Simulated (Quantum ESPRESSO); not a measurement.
# Collinear magnetic orders of EuMoO3 with Quantum ESPRESSO

Aim: find out which collinear order of EuMoO3 costs least.

Main program and level: Quantum ESPRESSO 7.5; PBE with U = 6 eV on Eu f and U = 2 eV on Mo d (atomic projectors); plane waves with SSSP 1.3 efficiency PBE potentials, no spin-orbit coupling.

## Step 1: Starting point

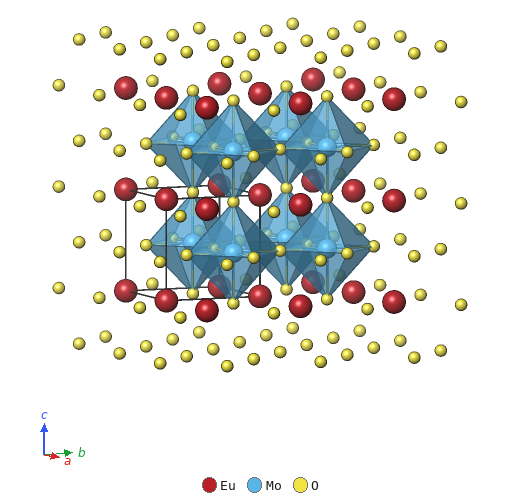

The cell as given, slightly off an axis (europium red, molybdenum blue, oxygen yellow). 2×2×2 cells are drawn. Some periodic images of atoms are drawn too.

The cell comes from Materials Project 2023-11-01, a database of computed structures, and need not be the stable phase.

## Step 2: Run 1, typed as ferro ++

The signs are those of the starting moments on the seeded atoms, the atoms that are given a moment.

ASE passes magmoms on as starting_magnetization. pw.x reads values of 1 or more as Bohr magnetons; where all are smaller, it reads them as fractions of the valence charge.

Contents of pw.py:

```python
from ase import Atoms
from ase.calculators.espresso import Espresso, EspressoProfile

atoms = Atoms(['Eu', 'Mo', 'O', 'O', 'O'],
    cell=[[4.100221, 0.0, 0.0],
         [0.0, 4.100221, 0.0],
         [0.0, 0.0, 4.100221]],
    scaled_positions=[[0.0, 0.0, 0.0],
         [0.5, 0.5, 0.5],
         [0.5, 0.5, 0.0],
         [0.5, 0.0, 0.5],
         [0.0, 0.5, 0.5]],
    pbc=True,
    magmoms=[7.0, 2.0, 0.0, 0.0, 0.0])
input_data = {
    'control': {'calculation': 'scf', 'prefix': 'pwscf', 'outdir': './tmp', 'disk_io': 'nowf'},
    'system': {'ecutwfc': 60.0, 'ecutrho': 440.0, 'nbnd': 38, 'occupations': 'smearing', 'smearing': 'fd', 'degauss': 0.00734986, 'nspin': 2},
    'electrons': {'conv_thr': 1e-08, 'electron_maxstep': 150, 'mixing_beta': 0.3},
}
atoms.calc = Espresso(
    profile=EspressoProfile(command='mpirun -n 2 pw.x -nk 2', pseudo_dir='pseudo'),
    pseudopotentials={'O': 'O.pbe-n-kjpaw_psl.0.1.UPF', 'Eu': 'Eu.paw.z_17.atompaw.wentzcovitch.v1.2.upf', 'Mo': 'Mo_ONCV_PBE-1.0.oncvpsp.upf'},
    input_data=input_data,
    kpts=(6, 6, 6),
    koffset=(0, 0, 0),
    additional_cards=['HUBBARD {atomic}', 'U Eu-4f 6.0000', 'U Mo-4d 2.0000'])
energy = atoms.get_potential_energy(force_consistent=True)
print(f'free energy: {energy:.6f} eV')
print('site moments (muB):', atoms.get_magnetic_moments().round(3))
```

Contents of espresso.pwi:

```
&CONTROL
   calculation      = 'scf'
   outdir           = './tmp'
   prefix           = 'pwscf'
   disk_io          = 'nowf'
   pseudo_dir       = 'pseudo'
/
&SYSTEM
   nbnd             = 38
   ecutwfc          = 60.0
   ecutrho          = 440.0
   occupations      = 'smearing'
   degauss          = 0.00734986
   smearing         = 'fd'
   nspin            = 2
   starting_magnetization(1) = 7.0
   starting_magnetization(2) = 2.0
   starting_magnetization(3) = 0.0
   ntyp             = 3
   nat              = 5
   ibrav            = 0
/
&ELECTRONS
   electron_maxstep = 150
   conv_thr         = 1e-08
   mixing_beta      = 0.3
/
&IONS
/
&CELL
/
&FCP
/
&RISM
/
ATOMIC_SPECIES
Eu  151.964 Eu.paw.z_17.atompaw.wentzcovitch.v1.2.upf
Mo  95.95 Mo_ONCV_PBE-1.0.oncvpsp.upf
O  15.999 O.pbe-n-kjpaw_psl.0.1.UPF

K_POINTS automatic
6 6 6  0 0 0

CELL_PARAMETERS angstrom
4.10022100000000 0.00000000000000 0.00000000000000
0.00000000000000 4.10022100000000 0.00000000000000
0.00000000000000 0.00000000000000 4.10022100000000

ATOMIC_POSITIONS angstrom
Eu  0.0000000000 0.0000000000 0.0000000000  
Mo  2.0501105000 2.0501105000 2.0501105000  
O  2.0501105000 2.0501105000 0.0000000000  
O  2.0501105000 0.0000000000 2.0501105000  
O  0.0000000000 2.0501105000 2.0501105000  

HUBBARD {atomic}
U Eu-4f 6.0000
U Mo-4d 2.0000
```

On the command line:

```bash
OMP_NUM_THREADS=1 python3 pw.py > pw.log
```

Log:

```text
AssertionError: ((2, 0), 20)
(pw.x finished, but the reader of ASE stopped at the Hubbard occupations in its output; the numbers below come from pw.x itself.)

--- espresso.pwo ---
Program PWSCF v.7.5 starts

Warning: card &CELL ignored
Warning: card &FCP ignored
Warning: card &RISM ignored

     file Eu.paw.z_17.atompaw.wentzcovitch.v1.2.upf: wavefunction(s)  6S 0P 5D 0D 4F 0F renormalized
     file O.pbe-n-kjpaw_psl.0.1.UPF: wavefunction(s)  2P renormalized
     Message from routine setup:
     using ibrav=0 with symmetry is DISCOURAGED, use correct ibrav instead

     K-points division:     npool     =       2
     Subspace diagonalization in iterative solution of the eigenvalue problem:

     G-vector sticks info
     --------------------
     sticks:   dense  smooth     PW     G-vecs:    dense   smooth      PW
     Sum        2093    1137    341                72599    29039    4729

     Using Slab Decomposition

     bravais-lattice index     =            0
     lattice parameter (alat)  =       7.7483  a.u.
     unit-cell volume          =     465.1772 (a.u.)^3
     number of atoms/cell      =            5
     number of atomic types    =            3
     number of electrons       =        49.00
     number of Kohn-Sham states=           38
     kinetic-energy cutoff     =      60.0000  Ry
     charge density cutoff     =     440.0000  Ry
     scf convergence threshold =      1.0E-08
     mixing beta               =       0.3000
     number of iterations used =            8  plain     mixing
     Exchange-correlation= SLA  PW   PBX  PBC
                           (   1   4   3   4   0   0   0)
     Hubbard projectors: atomic
     Hubbard parameters of DFT+U (Dudarev formulation) in eV:
     U(Eu-4f) =  6.0000
     U(Mo-4d) =  2.0000

     Internal variables: lda_plus_u =T, lda_plus_u_kind = 0

     Internal variables: orbital_resolved =F, hub_pot_fix =F, apply_U = F

     celldm(1)=   7.748295  celldm(2)=   0.000000  celldm(3)=   0.000000
     celldm(4)=   0.000000  celldm(5)=   0.000000  celldm(6)=   0.000000

     crystal axes: (cart. coord. in units of alat)
               a(1) = (   1.000000   0.000000   0.000000 )
               a(2) = (   0.000000   1.000000   0.000000 )
               a(3) = (   0.000000   0.000000   1.000000 )

     reciprocal axes: (cart. coord. in units 2 pi/alat)
               b(1) = (  1.000000  0.000000  0.000000 )
               b(2) = (  0.000000  1.000000  0.000000 )
               b(3) = (  0.000000  0.000000  1.000000 )

     PseudoPot. # 1 for Eu read from file:
     Eu.paw.z_17.atompaw.wentzcovitch.v1.2.upf
     Pseudo is Projector augmented-wave + core cor, Zval = 17.0
     Generated using ATOMPAW code
     Shape of augmentation charge: BESSEL
     Using radial grid of 1109 points,  8 beta functions with:
                l(1) =   0
                l(2) =   0
                l(3) =   1
                l(4) =   1
                l(5) =   2
                l(6) =   2
                l(7) =   3
                l(8) =   3
     Q(r) pseudized with 0 coefficients

     PseudoPot. # 2 for Mo read from file:
     Mo_ONCV_PBE-1.0.oncvpsp.upf
     Pseudo is Norm-conserving, Zval = 14.0
     Generated using ONCVPSP code by D. R. Hamann
     Using radial grid of 1526 points,  6 beta functions with:
                l(1) =   0
                l(2) =   0
                l(3) =   1
                l(4) =   1
                l(5) =   2
                l(6) =   2

     PseudoPot. # 3 for O  read from file:
     O.pbe-n-kjpaw_psl.0.1.UPF
     Pseudo is Projector augmented-wave + core cor, Zval =  6.0
     Generated using "atomic" code by A. Dal Corso  v.5.0.99 svn rev. 10869
     Shape of augmentation charge: BESSEL
     Using radial grid of 1095 points,  4 beta functions with:
                l(1) =   0
                l(2) =   0
                l(3) =   1
                l(4) =   1
     Q(r) pseudized with 0 coefficients

     atomic species   valence    mass     pseudopotential
     Eu               17.00   151.96400     Eu( 1.00)
     Mo               14.00    95.95000     Mo( 1.00)
     O                 6.00    15.99900     O ( 1.00)

     Starting magnetic structure
     atomic species   magnetization
     Eu              0.412
     Mo              0.143
     O               0.000

     48 Sym. Ops., with inversion, found

   Cartesian axes

     site n.     atom                  positions (alat units)
         1        Eu     tau(   1) = (   0.0000000   0.0000000   0.0000000  )
         2        Mo     tau(   2) = (   0.5000000   0.5000000   0.5000000  )
         3        O      tau(   3) = (   0.5000000   0.5000000   0.0000000  )
         4        O      tau(   4) = (   0.5000000   0.0000000   0.5000000  )
         5        O      tau(   5) = (   0.0000000   0.5000000   0.5000000  )

     number of k points=    20  Fermi-Dirac smearing, width (Ry)=  0.0073
                       cart. coord. in units 2pi/alat
        k(    1) = (   0.0000000   0.0000000   0.0000000), wk =   0.0046296
        k(    2) = (   0.0000000   0.0000000   0.1666667), wk =   0.0277778
        k(    3) = (   0.0000000   0.0000000   0.3333333), wk =   0.0277778
        k(    4) = (   0.0000000   0.0000000  -0.5000000), wk =   0.0138889
        k(    5) = (   0.0000000   0.1666667   0.1666667), wk =   0.0555556
        [... 15 further k-points ...]

     Dense  grid:    72599 G-vectors     FFT dimensions: (  54,  54,  54)

     Smooth grid:    29039 G-vectors     FFT dimensions: (  40,  40,  40)

     Generating pointlists ...
     new r_m :   0.2917 (alat units)  2.2600 (a.u.) for type    1
     new r_m :   0.2062 (alat units)  1.5981 (a.u.) for type    2
     new r_m :   0.2062 (alat units)  1.5981 (a.u.) for type    3

     Initial potential from superposition of free atoms

     starting charge      48.9943, renormalised to      49.0000

     STARTING HUBBARD OCCUPATIONS:

     =================== HUBBARD OCCUPATIONS ===================
     ------------------------ ATOM    1 ------------------------
     Tr[ns(  1)] (up, down, total) =   6.00000  0.00000  6.00000
     Atomic magnetic moment for atom   1 =   6.00000
     [... lines left out ...]
     ------------------------ ATOM    2 ------------------------
     Tr[ns(  2)] (up, down, total) =   4.00000  0.00000  4.00000
     Atomic magnetic moment for atom   2 =   4.00000
     [... lines left out ...]
     Number of occupied Hubbard levels =   10.0000

     Atomic wfc used for Hubbard projectors are NOT orthogonalized

     Starting wfcs are   54 randomized atomic wfcs
     Checking if some PAW data can be deallocated...

     Self-consistent Calculation

     iteration #  1     ecut=    60.00 Ry     beta= 0.30
     Davidson diagonalization with overlap
     ethr =  1.00E-02,  avg # of iterations =  2.0

     =================== HUBBARD OCCUPATIONS ===================
     ------------------------ ATOM    1 ------------------------
     Tr[ns(  1)] (up, down, total) =   7.00203  0.01339  7.01542
     Atomic magnetic moment for atom   1 =   6.98864
     [... lines left out ...]
     ------------------------ ATOM    2 ------------------------
     Tr[ns(  2)] (up, down, total) =   3.23861  1.36972  4.60832
     Atomic magnetic moment for atom   2 =   1.86889
     [... lines left out ...]
     Number of occupied Hubbard levels =   11.6237

     total energy              =    -904.45296187 Ry
     estimated scf accuracy    <       1.72205458 Ry

     total magnetization       =     9.00 Bohr mag/cell
     absolute magnetization    =     9.23 Bohr mag/cell

     iteration #  2     ecut=    60.00 Ry     beta= 0.30
     Davidson diagonalization with overlap
     ethr =  3.51E-03,  avg # of iterations =  2.0

     total energy              =    -904.81840856 Ry
     estimated scf accuracy    <       0.19425987 Ry

     total magnetization       =     8.78 Bohr mag/cell
     absolute magnetization    =     8.92 Bohr mag/cell

     iteration #  3     ecut=    60.00 Ry     beta= 0.30
     Davidson diagonalization with overlap
     ethr =  3.96E-04,  avg # of iterations =  2.6

     total energy              =    -904.88089553 Ry
     estimated scf accuracy    <       0.06688837 Ry

     total magnetization       =     8.82 Bohr mag/cell
     absolute magnetization    =     8.93 Bohr mag/cell

     [... further iterations left out ...]

     iteration # 12     ecut=    60.00 Ry     beta= 0.30
     Davidson diagonalization with overlap
     ethr =  1.76E-09,  avg # of iterations =  2.1

     total energy              =    -904.89818033 Ry
     estimated scf accuracy    <       0.00000062 Ry

     total magnetization       =     8.88 Bohr mag/cell
     absolute magnetization    =     8.94 Bohr mag/cell

     iteration # 13     ecut=    60.00 Ry     beta= 0.30
     Davidson diagonalization with overlap
     ethr =  1.27E-09,  avg # of iterations =  2.2

     total energy              =    -904.89818055 Ry
     estimated scf accuracy    <       0.00000003 Ry

     total magnetization       =     8.89 Bohr mag/cell
     absolute magnetization    =     8.94 Bohr mag/cell

     iteration # 14     ecut=    60.00 Ry     beta= 0.30
     Davidson diagonalization with overlap
     ethr =  6.43E-11,  avg # of iterations =  3.4

     total energy              =    -904.89818052 Ry
     estimated scf accuracy    <       0.00000011 Ry

     total magnetization       =     8.89 Bohr mag/cell
     absolute magnetization    =     8.94 Bohr mag/cell

     iteration # 15     ecut=    60.00 Ry     beta= 0.30
     Davidson diagonalization with overlap
     ethr =  6.43E-11,  avg # of iterations =  2.6

     Magnetic moment per site  (integrated on atomic sphere of radius R)
     atom   1 (R=0.292)  charge= 14.4946  magn=  6.8708
     atom   2 (R=0.206)  charge=  9.3348  magn=  1.0790
     atom   3 (R=0.206)  charge=  5.5998  magn=  0.0138
     atom   4 (R=0.206)  charge=  5.5998  magn=  0.0138
     atom   5 (R=0.206)  charge=  5.5998  magn=  0.0138

     End of self-consistent calculation

     =================== HUBBARD OCCUPATIONS ===================
     ------------------------ ATOM    1 ------------------------
     Tr[ns(  1)] (up, down, total) =   6.95604  0.01556  6.97159
     Atomic magnetic moment for atom   1 =   6.94048
     [... lines left out ...]
     ------------------------ ATOM    2 ------------------------
     Tr[ns(  2)] (up, down, total) =   3.59038  2.01176  5.60214
     Atomic magnetic moment for atom   2 =   1.57861
     [... lines left out ...]
     Number of occupied Hubbard levels =   12.5737

     [... lines left out ...]
     the Fermi energy is    13.2784 ev

!    total energy              =    -904.89818055 Ry
     estimated scf accuracy    <          4.4E-10 Ry
     smearing contrib. (-TS)   =      -0.00502530 Ry
     internal energy E=F+TS    =    -904.89315525 Ry

     The total energy is F=E-TS. E is the sum of the following terms:
     one-electron contribution =    -119.83135627 Ry
     hartree contribution      =      94.22407818 Ry
     xc contribution           =     -59.38908367 Ry
     ewald contribution        =    -334.90164272 Ry
     Hubbard energy            =       0.16512464 Ry
     one-center paw contrib.   =    -485.16027541 Ry

     total magnetization       =     8.89 Bohr mag/cell
     absolute magnetization    =     8.94 Bohr mag/cell

     convergence has been achieved in  15 iterations

=------------------------------------------------------------------------------=
   JOB DONE.
=------------------------------------------------------------------------------=
```

Elapsed: 96 s, on 2 MPI ranks of Arm Neoverse V2, shared host; peak memory 1.1 GiB.

Spin moment in the atom's sphere by atom:

```csv
atom,spin moment in the atom's sphere (μB)
Eu1,6.87
Mo2,1.08
O3,0.01
O4,0.01
O5,0.01
```

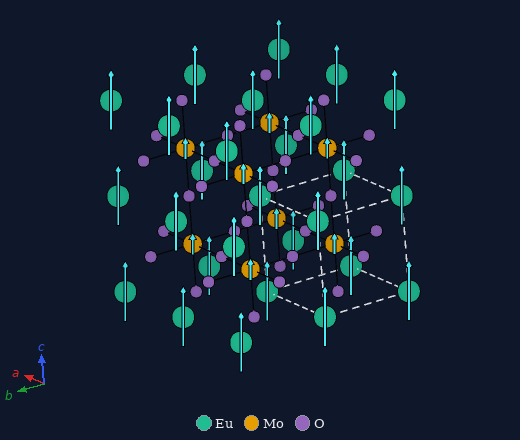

Spin moment in the atom's sphere as arrows, the longest 6.87 μB. Up and down stand for the sign. Arrows give size and sign along the axis of quantisation, drawn up and down the page. Each arrow also spans its atom, so small moments look longer than they are. 2×2×2 cells are drawn. Some periodic images of atoms are drawn too.

Read from the output:

- smearing term TS: 0.06837 eV
- magnetization: 8.886 μB
- absolute magnetization: 8.941 μB
- final state: ferromagnetic

(Continued in part 2 of 3.)

[Logs and program files are shortened in this print: banners, set-up blocks, solver, clock and traceback lines can be left out without a mark of their own.]

[Logs are printed without paths, hosts, clocks, repeated set-up lines and the standing remarks that a program may print on its own settings, such as how far it seeks lower states.]

[Hosts, paths, dates, database ids (printed as entryN), source tags and the programs' standing remarks are cut or masked in the printed files.]

[Where a cell is said to come from a database of computed structures, the database is the Materials Project.]
